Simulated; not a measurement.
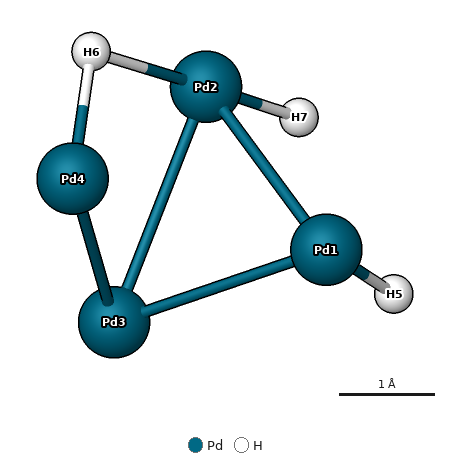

Fig. 1: The input geometry (ball-and-stick view, seen at a tilt; atoms are numbered from 1 in the order of the input). Sticks mark near contacts. Bond lengths as drawn: H–Pd 1.52 to 1.87 Å and Pd–Pd 2.57 to 2.67 Å.

# Single-point calculation of Pd4H3

- system: Pd4H3, multiplicity 2
- method: UHF/STO-3G

The geometry comes from this level: B3LYP-D4/def2-SVP.

Input:
```yaml
crystal:
  periodic: [false, false, false]
  atoms:
    - {symbol: Pd, position_ang: [-0.800923, 1.226714, -0.593329]}
    - {symbol: Pd, position_ang: [1.129808, -0.124764, 0.422683]}
    - {symbol: Pd, position_ang: [-1.346502, -1.110403, 0.563227]}
    - {symbol: Pd, position_ang: [-0.199904, -1.356238, -1.766295]}
    - {symbol: H, position_ang: [-1.052006, 1.826428, 0.775298]}
    - {symbol: H, position_ang: [1.266614, -1.213967, -1.096593]}
    - {symbol: H, position_ang: [1.002913, 0.752229, 1.694998]}
basis:
  gaussian: {orbitals: STO-3G}
magnetization: {spin_polarized: true, initial_magnetization: 1}
hamiltonian: {xc: hf}
scf: {omitted_lower_state_checks: [starts]}
output: {orbitals: {seedname: orbitals}}
```

Machine: 4 threads of Intel Xeon @ 2.50GHz, 54 GiB of memory available, shared host.

Run as:
```bash
dft run in.yaml --threads 4 --pin off --events-out ev --progress --plain --max-ram 8704MiB
```

Log:
```
Functional definition: HF
  name "HF"
  cite "Fock, Z. Phys. 61, 126 (1930) doi:10.1007/BF01340294"
  parent pbe
  exchange = exact_x
  correlation = 0
these checks for a lower state are left out or cut short: starts
1389 factors; integrals over basis functions are off by at most 1.5e-3 eV
mean field evaluation 1: about -532205.7761 eV, gradient 3.1e1 eV
mean field evaluation 2: about -532205.8806 eV, gradient 3.1e1 eV
mean field evaluation 4: about -532216.9288 eV, gradient 1.8e1 eV
mean field evaluation 8: about -532222.5876 eV, gradient 2.1e0 eV
mean field evaluation 16: about -532225.6230 eV, gradient 4.8e0 eV
mean field evaluation 32: about -532231.4750 eV, gradient 2.8e-1 eV
mean field -532231.49466532 eV, -19559.1466694862 hartree, gradient 7.4e-6 eV, S^2 4.832173; 0 other end points of the search recorded, 0 dependent functions left out
reference -532231.49466532 eV, -19559.1466694862 hartree; 94, 93 occupied and 17, 18 virtual orbitals, 1389 factors
Total energy: -532231.49466532 eV, -19559.1466694862 hartree
Checks for a lower state left out: starts
```

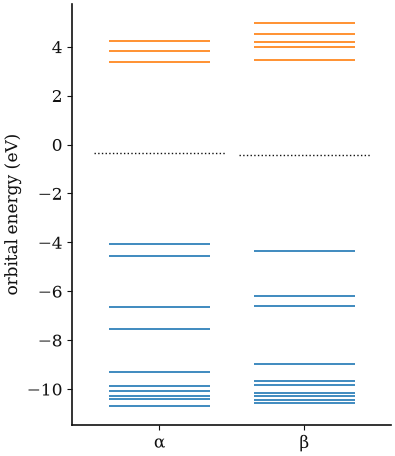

Fig. 2: Orbital energies near the frontier for α and β spins; the dotted line parts filled from empty levels, and levels within 0.02 eV of each other stand side by side. α: highest filled −4.06 eV, lowest empty 3.38 eV, 7.44 eV apart; β: highest filled −4.35 eV, lowest empty 3.46 eV, 7.81 eV apart.

Summary:

```tsv
quantity	value
outcome	converged
total energy	−532231.4947 eV
⟨S²⟩	4.832
SCF solution under orbital rotations	stable
HOMO (either spin)	−4.06 eV
LUMO (either spin)	3.38 eV
wall time	61 s (CPU time 3.5 min)
peak memory	1.5 GiB
```

⟨S²⟩ is 4.83 against 0.75 for a pure state: the solution is spin-contaminated.
